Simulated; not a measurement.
## Geometry relaxation of CH3F3Si

CH3F3Si, computed with RKS PBE0-D4/def2-SVP.

The geometry: GFN2-xTB start. Figures and captions count atoms from 1; the log counts them from 0 in places.

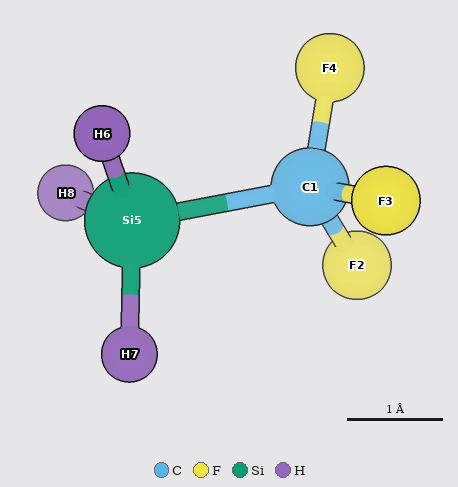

*The starting structure (ball-and-stick view, seen at a tilt; atoms are numbered from 1 in the order of the input).*

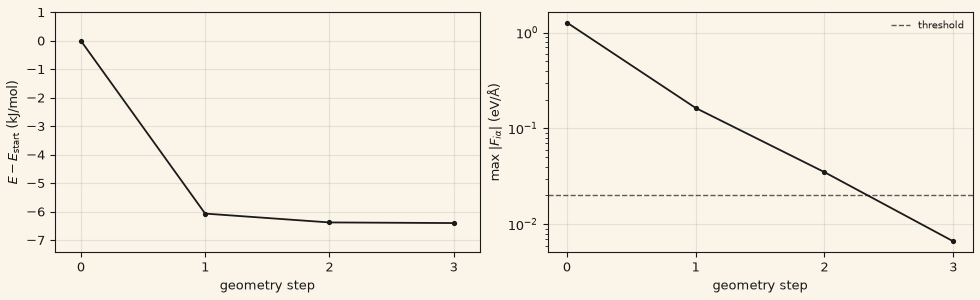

*Progress of the relaxation, step by step (the first geometry is step 0 here and step 1 in the log).*

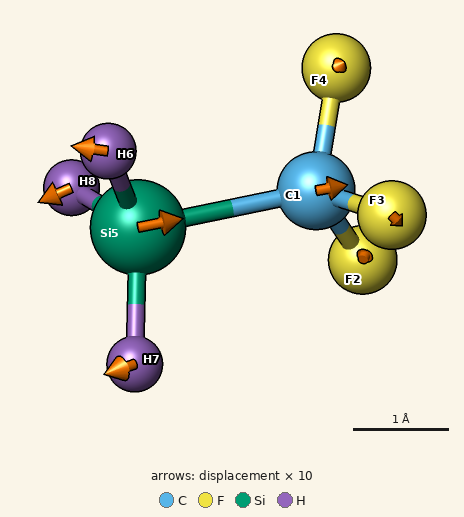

*The starting structure with the displacements as orange arrows, magnified 10 times (ball-and-stick view, seen at a tilt). The two geometries are laid on each other by the best rigid fit.*

The atom that moves furthest after the best rigid fit is Si5 (0.051 Å). By element the largest moves are Si 0.051 Å, H 0.041 Å, C 0.036 Å, F 0.018 Å. Among the contacts that change: Si5–H6 1.458 → 1.488 Å, C1–Si5 1.948 → 1.933 Å, C1–F2 1.349 → 1.341 Å. Among the angles that change: C1–Si5–H6 104.4° → 107.7°, H6–Si5–H7 114.0° → 111.2°. Over 3 geometry steps the energy falls by 6.40 kJ/mol. Largest force component: 1.3 eV/Å at the start, 0.0067 eV/Å at the end. (Atoms are counted from 1 in the order of the input.)

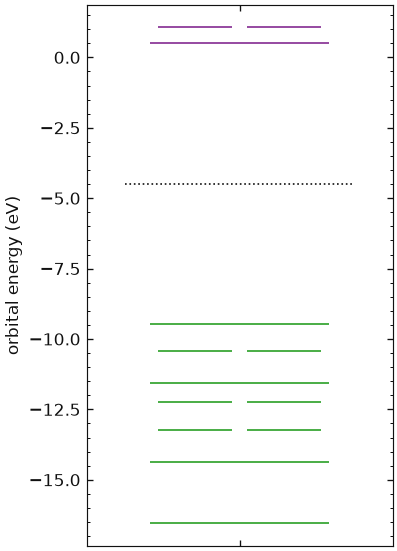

*Orbital energies near the frontier; the dotted line parts filled from empty levels, and levels within 0.02 eV of each other stand side by side.*

Highest filled −9.48 eV, lowest empty 0.51 eV, 9.99 eV apart.

These pictures come from the run below.

### Input file
```yaml
crystal:
  periodic: [false, false, false]
  atoms:
    - {symbol: C, position_ang: [0.002570, -0.003620, 0.915020]}
    - {symbol: F, position_ang: [-1.234910, 0.113580, 1.438000]}
    - {symbol: F, position_ang: [0.724800, 1.009480, 1.435880]}
    - {symbol: F, position_ang: [0.521130, -1.135930, 1.431910]}
    - {symbol: Si, position_ang: [-0.002130, 0.002890, -1.032900]}
    - {symbol: H, position_ang: [1.408170, -0.038410, -1.399380]}
    - {symbol: H, position_ang: [-0.672450, 1.247860, -1.389910]}
    - {symbol: H, position_ang: [-0.747180, -1.195850, -1.398620]}
basis:
  gaussian: {orbitals: def2-SVP}
hamiltonian: {xc: pbe0, dispersion: d4}
scf: {omitted_lower_state_checks: [starts]}
output: {orbitals: {seedname: orbitals}}
relax: {f_tol: 0.02, max_steps: 100}
```

Command:
```bash
dft run in.yaml --threads 2 --pin off --events-out ev --progress --plain --max-ram 4352MiB
```

### Log
```
Functional definition: PBE0
  name "PBE0"
  cite "Adamo & Barone, J. Chem. Phys. 110, 6158 (1999) doi:10.1063/1.478522"
  cite "Perdew, Burke & Ernzerhof, Phys. Rev. Lett. 77, 3865 (1996) doi:10.1103/PhysRevLett.77.3865"
  parent pbe
  parameter a = 0.25
  parameter kappa = 0.804
  parameter beta = 0.06672455060314922
  exchange = (1 - a)*pbe_x(kappa = kappa, mu = beta*pi^2/3) + a*exact_x
  correlation = pbe_c(beta = beta)
these checks for a lower state are left out or cut short: starts
923 factors; integrals over basis functions are off by at most 5.8e-4 eV
mean field evaluation 1: about -17090.2881 eV, gradient 3.3e1 eV
mean field evaluation 2: about -17089.1188 eV, gradient 4.4e1 eV
mean field evaluation 4: about -17091.8832 eV, gradient 7.5e-1 eV
mean field evaluation 8: about -17091.9150 eV, gradient 8.5e-3 eV
mean field -17091.91497676 eV, -628.1162900798 hartree, gradient 5.4e-5 eV, S^2 0.000000; 0 other end points of the search recorded, 0 dependent functions left out
the calculation of the forces begins
reference -17091.91499526 eV, -628.1162907595 hartree; 25, 25 occupied and 64, 64 virtual orbitals, 923 factors
relax step   1: F+E_penalty+E_count = -17092.02788105 eV  Δ(F+E_penalty+E_count) = +0.000e0 eV  max|allowed force component| = 1.274e0 eV/Å  Δτ_max = 0.0000 Å  (22 SCF iters, accepted)
these checks for a lower state are left out or cut short: starts, cluster_reference, orbital_swaps, neighbouring_geometries, increment
923 factors; integrals over basis functions are off by at most 6.2e-4 eV
mean field evaluation 16: about -17091.9782 eV, gradient 1.5e-1 eV
mean field -17091.97821051 eV, -628.1186138775 hartree, gradient 1.7e-5 eV, S^2 0.000000; 0 other end points of the search recorded, 0 dependent functions left out
the calculation of the forces begins
reference -17091.97822929 eV, -628.1186145673 hartree; 25, 25 occupied and 64, 64 virtual orbitals, 923 factors
relax step   2: F+E_penalty+E_count = -17092.09077358 eV  Δ(F+E_penalty+E_count) = -6.289e-2 eV  max|allowed force component| = 1.637e-1 eV/Å  Δτ_max = 0.0481 Å  (27 SCF iters, accepted)
these checks for a lower state are left out or cut short: starts, cluster_reference, orbital_swaps, neighbouring_geometries, increment
923 factors; integrals over basis functions are off by at most 6.4e-4 eV
mean field -17091.98124652 eV, -628.1187254486 hartree, gradient 1.7e-5 eV, S^2 0.000000; 0 other end points of the search recorded, 0 dependent functions left out
the calculation of the forces begins
reference -17091.98126527 eV, -628.1187261376 hartree; 25, 25 occupied and 64, 64 virtual orbitals, 923 factors
relax step   3: F+E_penalty+E_count = -17092.09399326 eV  Δ(F+E_penalty+E_count) = -3.220e-3 eV  max|allowed force component| = 3.506e-2 eV/Å  Δτ_max = 0.0151 Å  (28 SCF iters, accepted)
these checks for a lower state are left out or cut short: starts, cluster_reference, orbital_swaps, neighbouring_geometries, increment
923 factors; integrals over basis functions are off by at most 6.4e-4 eV
mean field evaluation 32: about -17091.9815 eV, gradient 7.5e-6 eV
mean field -17091.98147252 eV, -628.1187337540 hartree, gradient 7.3e-6 eV, S^2 0.000000; 0 other end points of the search recorded, 0 dependent functions left out
the calculation of the forces begins
reference -17091.98149128 eV, -628.1187344432 hartree; 25, 25 occupied and 64, 64 virtual orbitals, 923 factors
relax step   4: F+E_penalty+E_count = -17092.09421681 eV  Δ(F+E_penalty+E_count) = -2.235e-4 eV  max|allowed force component| = 6.659e-3 eV/Å  Δτ_max = 0.0045 Å  (22 SCF iters, accepted)
these checks for a lower state are left out or cut short: starts
923 factors; integrals over basis functions are off by at most 6.4e-4 eV
mean field -17091.98147252 eV, -628.1187337540 hartree, gradient 7.3e-6 eV, S^2 0.000000; 0 other end points of the search recorded, 0 dependent functions left out
the calculation of the forces begins
reference -17091.98149128 eV, -628.1187344432 hartree; 25, 25 occupied and 64, 64 virtual orbitals, 923 factors
Total energy: -17092.09423556 eV, -628.1228777194 hartree
Atom 0 at     0.002382    -0.003059     0.950725 Å, force     0.000066     0.001965    -0.004272 eV/Å
Atom 1 at    -1.238745     0.099363     1.447847 Å, force    -0.000688    -0.005375     0.001956 eV/Å
Atom 2 at     0.714675     1.019575     1.445663 Å, force    -0.004685     0.002573     0.001794 eV/Å
Atom 3 at     0.534846    -1.132193     1.440017 Å, force     0.005270     0.001103     0.001648 eV/Å
Atom 4 at    -0.002435     0.002958    -0.982152 Å, force     0.000100    -0.000235    -0.006368 eV/Å
Atom 5 at     1.413396    -0.051342    -1.437817 Å, force    -0.005165    -0.004504     0.001854 eV/Å
Atom 6 at    -0.663735     1.259485    -1.428187 Å, force     0.006419    -0.002185     0.001487 eV/Å
Atom 7 at    -0.760384    -1.194787    -1.436097 Å, force    -0.001317     0.006659     0.001901 eV/Å
Dipole moment:    -0.000991     0.001090    -0.404104 e Å
Checks for a lower state left out: starts
```

### Trajectory as extended XYZ (Å, eV, eV/Å), 4 frames, from step=1 to step=4
```
8
Properties=species:S:1:pos:R:3:forces:R:3 step=1 energy=-17092.02788
C     0.0026   -0.0036    0.9150    0.0028   0.0135   0.7440
F    -1.2349    0.1136    1.4380    0.1215  -0.0245  -0.3240
F     0.7248    1.0095    1.4359   -0.0786  -0.1014  -0.3268
F     0.5211   -1.1359    1.4319   -0.0478   0.1165  -0.3263
Si   -0.0021    0.0029   -1.0329   -0.0086  -0.0004   1.2741
H     1.4082   -0.0384   -1.3994    0.5084  -0.0221  -0.3512
H    -0.6724    1.2479   -1.3899   -0.2286   0.4447  -0.3420
H    -0.7472   -1.1959   -1.3986   -0.2692  -0.4262  -0.3478
8
Properties=species:S:1:pos:R:3:forces:R:3 step=2 energy=-17092.09077
C     0.0024   -0.0033    0.9549    0.0023   0.0066   0.1521
F    -1.2403    0.1088    1.4561    0.1637  -0.0225  -0.0969
F     0.7235    1.0164    1.4539   -0.1029  -0.1344  -0.0983
F     0.5276   -1.1381    1.4490   -0.0632   0.1506  -0.0959
Si   -0.0023    0.0027   -0.9848   -0.0026   0.0018   0.1569
H     1.4049   -0.0430   -1.4470    0.1208  -0.0102  -0.0064
H    -0.6668    1.2480   -1.4366   -0.0501   0.1070  -0.0057
H    -0.7490   -1.1916   -1.4455   -0.0680  -0.0988  -0.0057
8
Properties=species:S:1:pos:R:3:forces:R:3 step=3 energy=-17092.09399
C     0.0024   -0.0031    0.9504    0.0007   0.0039  -0.0136
F    -1.2393    0.1037    1.4469    0.0351  -0.0095   0.0010
F     0.7187    1.0179    1.4447   -0.0266  -0.0276   0.0003
F     0.5313   -1.1348    1.4394   -0.0093   0.0337   0.0005
Si   -0.0024    0.0029   -0.9833    0.0002  -0.0005   0.0215
H     1.4147   -0.0476   -1.4365   -0.0147  -0.0048  -0.0030
H    -0.6676    1.2588   -1.4266    0.0115  -0.0105  -0.0036
H    -0.7578   -1.1978   -1.4349    0.0031   0.0152  -0.0030
8
Properties=species:S:1:pos:R:3:forces:R:3 step=4 energy=-17092.09422
C     0.0024   -0.0031    0.9507    0.0001   0.0020  -0.0043
F    -1.2387    0.0994    1.4478   -0.0007  -0.0054   0.0020
F     0.7147    1.0196    1.4457   -0.0047   0.0026   0.0018
F     0.5348   -1.1322    1.4400    0.0053   0.0011   0.0016
Si   -0.0024    0.0030   -0.9822    0.0001  -0.0002  -0.0064
H     1.4134   -0.0513   -1.4378   -0.0052  -0.0045   0.0019
H    -0.6637    1.2595   -1.4282    0.0064  -0.0022   0.0015
H    -0.7604   -1.1948   -1.4361   -0.0013   0.0067   0.0019
```

### Results in brief

```json
{"quantity": "outcome", "value": "converged"}
{"quantity": "total energy", "value": "−17092.0942 eV"}
{"quantity": "mean-field energy", "value": "−17091.9815 eV"}
{"quantity": "dispersion energy", "value": "−0.1127 eV"}
{"quantity": "SCF solution under orbital rotations", "value": "stable"}
{"quantity": "HOMO", "value": "−9.48 eV"}
{"quantity": "LUMO", "value": "0.51 eV"}
{"quantity": "largest force (length of the vector) at the end", "value": "0.007 eV/Å"}
{"quantity": "dipole moment", "value": "1.94 D"}
{"quantity": "hardware", "value": "2 threads of AMD EPYC, 149 GiB of memory available, shared host"}
{"quantity": "wall time", "value": "4 s (CPU time 7.5 s)"}
{"quantity": "peak memory", "value": "0.19 GiB"}
```
